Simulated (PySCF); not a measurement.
## Run report: CdTe, G0W0 calculation

CdTe (F-43m, 2 atoms in the cell), computed with Kohn-Sham DFT of a periodic cell in Gaussian orbitals, r2SCAN, DZVP-MOLOPT-HYB/GTH-HYB (UZH), G0W0, no spin polarisation (PySCF 2.14.0).

The structure derives from an entry of the Crystallography Open Database.

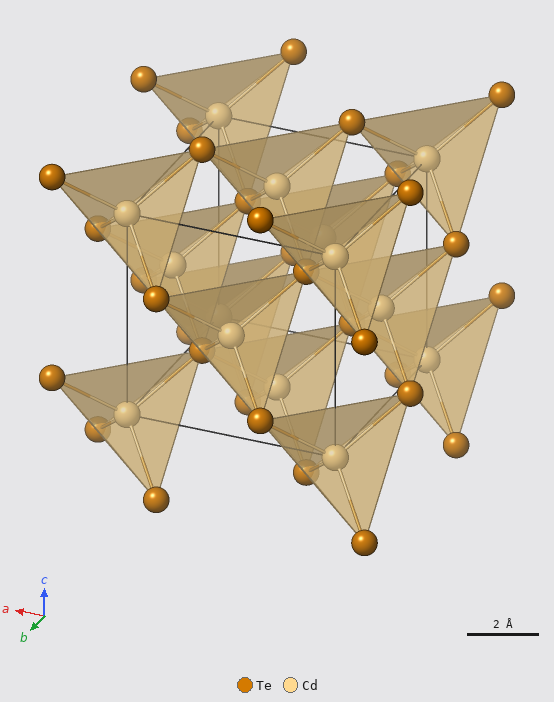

The structure (polyhedral view of the cell 4 times as large as that of the calculation, set on its symmetry axes, seen at an oblique angle; polyhedra are completed across the faces of the cell).

Input
```python
import json
import numpy as np
from pyscf.pbc import gto, scf, dft, df
from pyscf.pbc.tools import pyscf_ase
from ase.io import read

atoms = read('CdTe.cif')
cell = pyscf_ase.cell_from_ase(atoms)
cell.basis = {'Cd': 'DZVP-MOLOPT-HYB-GTH-q12', 'Te': 'DZVP-MOLOPT-HYB-GTH-q6'}
cell.pseudo = {'Cd': 'GTH-HYB-q12', 'Te': 'GTH-HYB-q6'}
cell.ke_cutoff = 75  # hartree
cell.exp_to_discard = 0.02
cell.precision = 1e-08
cell.max_memory = 5880  # MB
cell.verbose = 4
cell.build()

res = {}
kpts = cell.make_kpts([2, 2, 2])
mf = dft.KRKS(cell, kpts, xc='r2scan')
mf = mf.rs_density_fit()
mf.with_df._cderi = 'cderi.h5'  # three-centre integrals saved by an earlier run on this cell, basis and mesh
mf.grids = dft.gen_grid.UniformGrids(cell)
mf.conv_tol = 1e-08
mf.max_cycle = 60

mf.kernel()
res.update(converged=bool(mf.converged), e_tot=mf.e_tot, nelec=cell.nelectron, nao=cell.nao, mesh=list(map(int, cell.mesh)), a=cell.lattice_vectors().tolist(), coords=cell.atom_coords().tolist(),
           mo_energy=[np.real(x).tolist() for x in mf.mo_energy], mo_occ=[np.real(x).tolist() for x in mf.mo_occ])
import h5py
print('fit functions by k pair:', sorted({v['0'].shape[0] for v in h5py.File(mf.with_df._cderi)['j3c'].values()}))
res.update(kpts=cell.get_scaled_kpts(kpts).tolist())
res['parts'] = {k: float(np.real(v)) for k, v in mf.scf_summary.items() if np.isscalar(v)}
json.dump(res, open('results.json', 'w'))
if not mf.converged:
    raise SystemExit('SCF not converged')

print('levels (eV)')
for i, kp in enumerate(res['kpts'][:40]):
    print('k %7.4f %7.4f %7.4f  ' % tuple(kp), ' '.join('%.3f' % (x * 27.211386) for x in res['mo_energy'][i][:14]))

# Mulliken populations
dm, s = np.asarray(mf.make_rdm1()), np.asarray(mf.get_ovlp())
sites = cell.aoslice_by_atom()[:, 2:]
tot = np.einsum('kij,kji->i', dm, s).real / len(kpts)
res['mulliken'] = [cell.atom_charge(i) - tot[a0:a1].sum() for i, (a0, a1) in enumerate(sites)]
print('Mulliken charges', np.round(res['mulliken'], 5))

from pyscf.pbc.gw.krgw_ac import KRGWAC
gw = KRGWAC(mf)
gw.fc = True
orbs = list(range(6, 12))
gw.kernel(orbs=orbs)
res['orbs'] = orbs
res['qp'] = np.asarray(gw.mo_energy).real.tolist()
res['done'] = True
json.dump(res, open('results.json', 'w'))
```

File CdTe.cif
```
data_CdTe
_cell_length_a 4.53255447
_cell_length_b 4.53255447
_cell_length_c 4.53255447
_cell_angle_alpha 60.00000000
_cell_angle_beta 60.00000000
_cell_angle_gamma 60.00000000
_space_group_name_H-M_alt 'P1'
_space_group_name_Hall 'P 1'
_space_group_IT_number 1
loop_
_space_group_symop_operation_xyz
'x,y,z'
loop_
_atom_site_label
_atom_site_type_symbol
_atom_site_symmetry_multiplicity
_atom_site_Wyckoff_symbol
_atom_site_fract_x
_atom_site_fract_y
_atom_site_fract_z
_atom_site_occupancy
Te1 Te 1 a 0.7500000000 0.7500000000 0.7500000000 1
Cd1 Cd 1 a 0.0000000000 0.0000000000 0.0000000000 1
```

Launch command:
```bash
OMP_NUM_THREADS=4 python -u run.py > log
```

Output
```
Discarded 0 diffused primitive functions, 0 contracted functions

PySCF version 2.14.0

[INPUT] verbose = 4
[INPUT] num. atoms = 2
[INPUT] num. electrons = 18
[INPUT] charge = 0
[INPUT] spin (= nelec alpha-beta = 2S) = 0
[INPUT] symmetry False subgroup None
[INPUT] Mole.unit = angstrom
[INPUT] Symbol           X                Y                Z      unit          X                Y                Z       unit  Magmom
[INPUT]  1 Te     6.798831705000   3.925307315057   2.775611420718 AA   12.847929889460   7.417755780209   5.245145413371 Bohr   0.0
[INPUT]  2 Cd     0.000000000000   0.000000000000   0.000000000000 AA    0.000000000000   0.000000000000   0.000000000000 Bohr   0.0

nuclear repulsion = -38.8319463914623
number of shells = 7
number of NR pGTOs = 116
number of NR cGTOs = 38
basis = {'Cd': 'DZVP-MOLOPT-HYB-GTH-q12', 'Te': 'DZVP-MOLOPT-HYB-GTH-q6'}
ecp = {}
lattice vectors  a1 [8.565286593, 0.000000000, 0.000000000]
                 a2 [4.282643296, 7.417755780, 0.000000000]
                 a3 [4.282643296, 2.472585260, 6.993527218]
dimension = 3
low_dim_ft_type = None
Cell volume = 444.335
exp_to_discard = 0.02
rcut = 28.779090252020747 (nimgs = [5 5 5])
precision = 1e-08
pseudo = {'Cd': 'GTH-HYB-q12', 'Te': 'GTH-HYB-q6'}
ke_cutoff = 75
    = [35 35 35] mesh (42875 PWs)

******** <class 'pyscf.pbc.dft.krks.KRKS'> ********
method = KRKS
initial guess = minao
damping factor = 0
level_shift factor = 0
DIIS = <class 'pyscf.scf.diis.CDIIS'>
diis_start_cycle = 1
diis_space = 8
diis_damp = 0
SCF conv_tol = 1e-08
SCF conv_tol_grad = None
SCF max_cycles = 60
direct_scf = True
direct_scf_tol = 1e-13

******** PBC SCF flags ********
N kpts = 8
Exchange divergence treatment (exxdiv) = ewald
    madelung (= occupied orbital energy shift) = 0.1892515228895321
    Total energy shift due to Ewald probe charge = -1/2 * Nelec*madelung = -1.70326370601
DF object = <pyscf.pbc.df.rsdf.RSGDF object>
XC functionals = r2scan
small_rho_cutoff = 0
Uniform grid, mesh = [35 35 35]
Set gradient conv threshold to 0.0001

******** <class 'pyscf.pbc.df.rsdf_builder._RSNucBuilder'> ********
mesh = [13 13 13] (2197 PWs)
ke_cutoff = 9.686088747569038
omega = 0.38582715207538226
exclude_d_aux = False
exclude_dd_block = True
j2c_eig_always = False
has_long_range = True
nelec by numeric integration = 18.00017385924957
init E= -50.8799307089637
  HOMO = 0.237393206678  LUMO = 0.263580522763  gap/eV = 0.71259
nelec by numeric integration = 17.999999999999826
cycle= 1 E= -54.7204923245193  delta_E= -3.84  |g|= 0.862  |ddm|= 8.41
  HOMO = 0.171306203107  LUMO = 0.235710698488  gap/eV = 1.75254
nelec by numeric integration = 17.999999999999797
cycle= 2 E= -54.7380659739419  delta_E= -0.0176  |g|= 0.704  |ddm|= 4.46
  HOMO = 0.200429053941  LUMO = 0.239737269953  gap/eV = 1.06963
nelec by numeric integration = 17.99999999999981
cycle= 3 E= -54.7621678606724  delta_E= -0.0241  |g|= 0.112  |ddm|= 1.85
  HOMO = 0.204301847481  LUMO = 0.242625787171  gap/eV = 1.04285
nelec by numeric integration = 17.999999999999815
cycle= 4 E= -54.7626218384859  delta_E= -0.000454  |g|= 0.00804  |ddm|= 0.17
  HOMO = 0.203644099584  LUMO = 0.2422671269  gap/eV = 1.05099
nelec by numeric integration = 17.999999999999808
cycle= 5 E= -54.7626252096939  delta_E= -3.37e-06  |g|= 0.000275  |ddm|= 0.0228
  HOMO = 0.20365371799  LUMO = 0.242271780171  gap/eV = 1.05085
nelec by numeric integration = 17.99999999999981
cycle= 6 E= -54.7626252130631  delta_E= -3.37e-09  |g|= 1.09e-05  |ddm|= 0.000547
  HOMO = 0.203653621683  LUMO = 0.242271931186  gap/eV = 1.05086
nelec by numeric integration = 17.99999999999981
Extra cycle  E= -54.7626252130639  delta_E= -8.1e-13  |g|= 1.03e-05  |ddm|= 3.45e-05
converged SCF energy = -54.7626252130639
fit functions by k pair: [419]
levels (eV)
k  0.0000  0.0000  0.0000   -6.141 -3.746 -3.746 -3.746 -3.480 -3.480 5.542 5.542 5.542 6.593 10.550 10.550 10.550 16.554
k  0.0000  0.0000  0.5000   -5.751 -3.681 -3.681 -3.467 -3.467 -3.002 0.701 4.683 4.683 7.624 11.331 11.331 13.828 18.204
k  0.0000  0.5000  0.0000   -5.751 -3.681 -3.681 -3.467 -3.467 -3.002 0.701 4.683 4.683 7.624 11.331 11.331 13.828 18.204
k  0.0000  0.5000  0.5000   -5.644 -3.580 -3.580 -3.577 -3.440 -2.804 0.826 3.482 3.482 8.157 8.814 16.050 16.050 17.065
k  0.5000 -0.0000  0.0000   -5.751 -3.681 -3.681 -3.467 -3.467 -3.002 0.701 4.683 4.683 7.624 11.331 11.331 13.828 18.204
k  0.5000 -0.0000  0.5000   -5.644 -3.580 -3.580 -3.577 -3.440 -2.804 0.826 3.482 3.482 8.157 8.814 16.050 16.050 17.065
k  0.5000  0.5000 -0.0000   -5.644 -3.580 -3.580 -3.577 -3.440 -2.804 0.826 3.482 3.482 8.157 8.814 16.050 16.050 17.065
k  0.5000  0.5000  0.5000   -5.751 -3.681 -3.681 -3.467 -3.467 -3.002 0.701 4.683 4.683 7.624 11.331 11.331 13.828 18.204
Mulliken charges [ 0.03135 -0.03135]

******** <class 'pyscf.pbc.gw.krgw_ac.KRGWAC'> ********
method = KRGWAC
GW nocc = 9, nvir = 29, nkpts = 8
orbital list = [6, 7, 8, 9, 10, 11]
off-diagonal self-energy = False
GW density matrix = False
density-fitting for exchange = False
outcore for self-energy= False
finite size corrections = True
grids for finite size corrections = False
broadening parameter = 5.000e-03
number of grids = 100
analytic continuation method = pade
imaginary frequency cutoff = 5.0
Pade points = 18
Pade step ratio = 0.667
use perturbative linearized QP eqn = False
QPE max iter = 100
QPE tolerance = 1.0e-06

WARN: GW QP energies may not be sorted from min to max
```

Summary

```json
{"quantity": "outcome", "value": "converged"}
{"quantity": "space group (tolerance 0.01 Å)", "value": "F-43m (216)"}
{"quantity": "electrons treated", "value": "18"}
{"quantity": "free energy", "value": "−1490.1669 eV"}
{"quantity": "total energy", "value": "−1490.1669 eV"}
{"quantity": "quasiparticle gap", "value": "0.99 eV"}
{"quantity": "Fermi energy of the self-consistent step", "value": "5.542 eV"}
{"quantity": "gap on the k-point mesh", "value": "1.05 eV"}
{"quantity": "hardware", "value": "4 threads of Intel Xeon @ 2.90GHz (Ice Lake), 192 GiB of memory available, shared host"}
{"quantity": "wall time", "value": "3.9 min (CPU time 6.1 min)"}
{"quantity": "peak memory", "value": "1.1 GiB"}
```

Remarks

Notes on the run: GW QP energies may not be sorted from min to max. Points of doubt noted for this run: coarse mesh; small mesh and basis. The k-point mesh is coarse for a cell of this size, so the results may not be converged.
